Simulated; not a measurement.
**Geometry relaxation of SiH₃F**

System: SiH₃F.
Method: RKS PBE0-D4/def2-TZVP.

Figures and captions count atoms from 1; the log counts them from 0 in places.

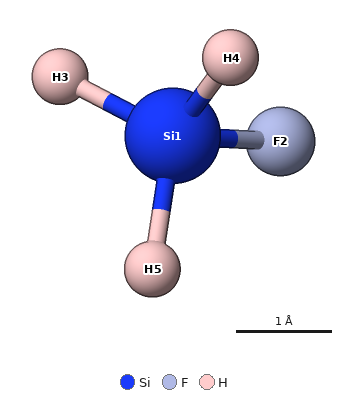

Figure 1. The starting structure (ball-and-stick view, seen at a tilt; atoms are numbered from 1 in the order of the input). Bond lengths as drawn: F–Si 1.66 Å and H–Si 1.47 Å.

The input:
```yaml
crystal:
  periodic: [false, false, false]
  atoms:
    - {symbol: Si, position_ang: [-0.121527, -0.046660, 2.210215]}
    - {symbol: F, position_ang: [-0.030595, -0.011523, 0.556009]}
    - {symbol: H, position_ang: [0.780179, 1.026016, 2.669684]}
    - {symbol: H, position_ang: [0.332400, -1.396416, 2.593553]}
    - {symbol: H, position_ang: [-1.540028, 0.205568, 2.524766]}
basis:
  gaussian: {orbitals: def2-TZVP}
hamiltonian: {xc: pbe0, dispersion: d4}
relax: {f_tol: 0.005, max_steps: 200}
```

Launch command:
```bash
dft run in.yaml --threads 4 --pin off --events-out ev --progress --plain --max-ram 9574MiB
```

What the program printed:
```
Functional definition: PBE0
  name "PBE0"
  cite "Adamo & Barone, J. Chem. Phys. 110, 6158 (1999) doi:10.1063/1.478522"
  cite "Perdew, Burke & Ernzerhof, Phys. Rev. Lett. 77, 3865 (1996) doi:10.1103/PhysRevLett.77.3865"
  parent pbe
  parameter a = 0.25
  parameter kappa = 0.804
  parameter beta = 0.06672455060314922
  exchange = (1 - a)*pbe_x(kappa = kappa, mu = beta*pi^2/3) + a*exact_x
  correlation = pbe_c(beta = beta)
556 factors; their error is unknown
mean field evaluation 1: about -10638.7159 eV, gradient 3.1e1 eV
mean field evaluation 2: about -10636.6589 eV, gradient 5.0e1 eV
mean field evaluation 4: about -10640.0340 eV, gradient 4.8e-1 eV
mean field evaluation 8: about -10640.0788 eV, gradient 3.8e-3 eV
mean field -10640.07876096 eV, -391.0156823609 hartree, gradient 4.9e-5 eV, S^2 0.000000; 0 other end points of the search recorded, 0 dependent functions left out
the calculation of the forces begins
reference -10640.07878545 eV, -391.0156832608 hartree; 13, 13 occupied and 73, 73 virtual orbitals, 556 factors
relax step   1: F+E_penalty+E_count = -10640.11702259 eV  Δ(F+E_penalty+E_count) = +0.000e0 eV  max|allowed force component| = 2.134e0 eV/Å  Δτ_max = 0.0000 Å  (20 SCF iters, accepted)
these checks for a lower state are left out or cut short: starts, cluster_reference, orbital_swaps, neighbouring_geometries, increment
556 factors; their error is unknown
mean field evaluation 16: about -10640.1283 eV, gradient 2.2e-5 eV
mean field -10640.12830070 eV, -391.0175029126 hartree, gradient 2.3e-5 eV, S^2 0.000000; 0 other end points of the search recorded, 0 dependent functions left out
the calculation of the forces begins
reference -10640.12832516 eV, -391.0175038116 hartree; 13, 13 occupied and 73, 73 virtual orbitals, 556 factors
relax step   2: F+E_penalty+E_count = -10640.16665657 eV  Δ(F+E_penalty+E_count) = -4.963e-2 eV  max|allowed force component| = 1.161e0 eV/Å  Δτ_max = 0.0422 Å  (24 SCF iters, accepted)
these checks for a lower state are left out or cut short: starts, cluster_reference, orbital_swaps, neighbouring_geometries, increment
556 factors; their error is unknown
mean field -10640.14471326 eV, -391.0181060630 hartree, gradient 8.3e-6 eV, S^2 0.000000; 0 other end points of the search recorded, 0 dependent functions left out
the calculation of the forces begins
reference -10640.14473762 eV, -391.0181069584 hartree; 13, 13 occupied and 73, 73 virtual orbitals, 556 factors
relax step   3: F+E_penalty+E_count = -10640.18317088 eV  Δ(F+E_penalty+E_count) = -1.651e-2 eV  max|allowed force component| = 5.282e-1 eV/Å  Δτ_max = 0.0395 Å  (25 SCF iters, accepted)
these checks for a lower state are left out or cut short: starts, cluster_reference, orbital_swaps, neighbouring_geometries, increment
556 factors; their error is unknown
mean field evaluation 32: about -10640.1497 eV, gradient 1.8e-5 eV
mean field -10640.14967136 eV, -391.0182882700 hartree, gradient 1.8e-5 eV, S^2 0.000000; 0 other end points of the search recorded, 0 dependent functions left out
the calculation of the forces begins
reference -10640.14969577 eV, -391.0182891669 hartree; 13, 13 occupied and 73, 73 virtual orbitals, 556 factors
relax step   4: F+E_penalty+E_count = -10640.18811572 eV  Δ(F+E_penalty+E_count) = -4.945e-3 eV  max|allowed force component| = 2.258e-2 eV/Å  Δτ_max = 0.0191 Å  (24 SCF iters, accepted)
these checks for a lower state are left out or cut short: starts, cluster_reference, orbital_swaps, neighbouring_geometries, increment
556 factors; their error is unknown
mean field -10640.14967708 eV, -391.0182884803 hartree, gradient 4.6e-5 eV, S^2 0.000000; 0 other end points of the search recorded, 0 dependent functions left out
the calculation of the forces begins
reference -10640.14970149 eV, -391.0182893773 hartree; 13, 13 occupied and 73, 73 virtual orbitals, 556 factors
relax step   5: F+E_penalty+E_count = -10640.18812339 eV  Δ(F+E_penalty+E_count) = -7.668e-6 eV  max|allowed force component| = 1.080e-3 eV/Å  Δτ_max = 0.0007 Å  (16 SCF iters, accepted)
```

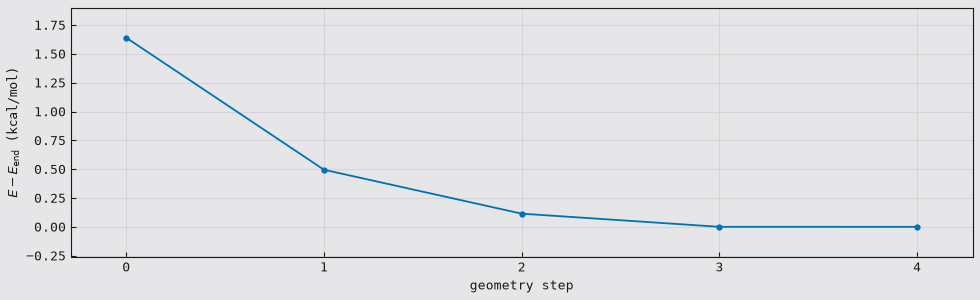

Figure 2. Progress of the relaxation, step by step (the first geometry is step 0 here and step 1 in the log).

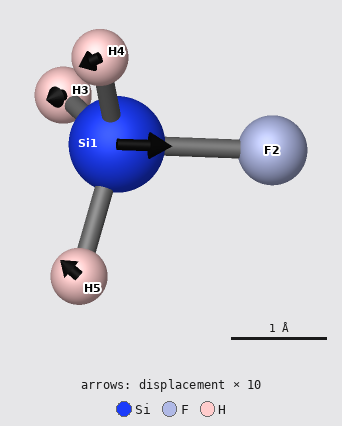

Figure 3. The starting structure with the displacements as black arrows, magnified 10 times (ball-and-stick view, seen at a tilt). The two geometries are laid on each other by the best rigid fit. Over 4 geometry steps the energy falls by 1.64 kcal/mol. The largest force component goes from 2.1 to 0.0011 eV/Å. Si1 moves most after the best rigid fit: 0.059 Å. By element the largest moves are Si 0.059 Å, H 0.026 Å, F 0.002 Å. Among the contacts that change: Si1–F2 1.657 → 1.600 Å, Si1–H3 1.475 → 1.482 Å. Among the angles that change: F2–Si1–H3 105.2° → 108.3°, H3–Si1–H4 113.4° → 110.6°. (Atoms are counted from 1 in the order of the input.)

```
556 factors; their error is unknown
mean field -10640.14967708 eV, -391.0182884803 hartree, gradient 4.6e-5 eV, S^2 0.000000; 1 other end points of the search recorded, 0 dependent functions left out
the calculation of the forces begins
reference -10640.14970149 eV, -391.0182893773 hartree; 13, 13 occupied and 73, 73 virtual orbitals, 556 factors
Total energy: -10640.18814780 eV, -391.0197022531 hartree
Atom 0 at    -0.118123    -0.045462     2.151161 Å, force     0.000003     0.000045    -0.001080 eV/Å
Atom 1 at    -0.030456    -0.011477     0.554026 Å, force    -0.000022    -0.000018     0.000632 eV/Å
Atom 2 at     0.768128     1.013187     2.689134 Å, force     0.000139     0.000103     0.000159 eV/Å
Atom 3 at     0.325556    -1.381362     2.613887 Å, force     0.000082    -0.000155     0.000151 eV/Å
Atom 4 at    -1.524677     0.202100     2.546019 Å, force    -0.000201     0.000024     0.000138 eV/Å
Dipole moment:    -0.014478    -0.005616     0.263842 e Å
```

Trajectory as extended XYZ (Å, eV, eV/Å), 5 frames, from step=1 to step=5:
```
5
Properties=species:S:1:pos:R:3:forces:R:3 step=1 energy=-10640.11702
Si   -0.1215   -0.0467    2.2102    0.1201   0.0442  -2.1335
F    -0.0306   -0.0115    0.5560   -0.0790  -0.0301   1.4300
H     0.7802    1.0260    2.6697    0.0115   0.0256   0.2364
H     0.3324   -1.3964    2.5936   -0.0009  -0.0421   0.2344
H    -1.5400    0.2056    2.5248   -0.0516   0.0024   0.2328
5
Properties=species:S:1:pos:R:3:forces:R:3 step=2 energy=-10640.16666
Si   -0.1190   -0.0458    2.1680    0.0634   0.0248  -1.1607
F    -0.0294   -0.0110    0.5339   -0.0593  -0.0232   1.0855
H     0.7702    1.0157    2.6904    0.0023   0.0034   0.0253
H     0.3266   -1.3846    2.6150    0.0006  -0.0055   0.0250
H    -1.5280    0.2027    2.5469   -0.0070   0.0005   0.0250
5
Properties=species:S:1:pos:R:3:forces:R:3 step=3 energy=-10640.18317
Si   -0.1185   -0.0456    2.1566   -0.0175  -0.0071   0.3266
F    -0.0315   -0.0119    0.5734    0.0289   0.0113  -0.5282
H     0.7703    1.0153    2.6810    0.0087   0.0135   0.0682
H     0.3269   -1.3836    2.6056    0.0026  -0.0198   0.0672
H    -1.5268    0.2027    2.5376   -0.0226   0.0021   0.0662
5
Properties=species:S:1:pos:R:3:forces:R:3 step=4 energy=-10640.18812
Si   -0.1182   -0.0455    2.1518    0.0014   0.0004  -0.0226
F    -0.0305   -0.0115    0.5543   -0.0007  -0.0002   0.0120
H     0.7683    1.0133    2.6888    0.0004   0.0008   0.0036
H     0.3257   -1.3815    2.6136    0.0001  -0.0011   0.0035
H    -1.5249    0.2021    2.5457   -0.0012   0.0001   0.0034
5
Properties=species:S:1:pos:R:3:forces:R:3 step=5 energy=-10640.18812
Si   -0.1181   -0.0455    2.1512    0.0000   0.0000  -0.0011
F    -0.0305   -0.0115    0.5540    0.0000   0.0000   0.0006
H     0.7681    1.0132    2.6891    0.0001   0.0001   0.0002
H     0.3256   -1.3814    2.6139    0.0001  -0.0002   0.0002
H    -1.5247    0.2021    2.5460   -0.0002   0.0000   0.0001
```

Key numbers:

| quantity | value |
| --- | --- |
| outcome | converged |
| total energy | −10640.1881 eV |
| mean-field energy | −10640.1497 eV |
| dispersion energy | −0.0384 eV |
| SCF solution under orbital rotations | stable |
| largest force (length of the vector) at the end | 0.001 eV/Å |
| dipole moment | 1.27 D |
| hardware | 4 threads of Arm Neoverse V1, 23 GiB of memory available, shared host |
| wall time | 2.4 s (CPU time 8 s) |
| peak memory | 0.51 GiB |
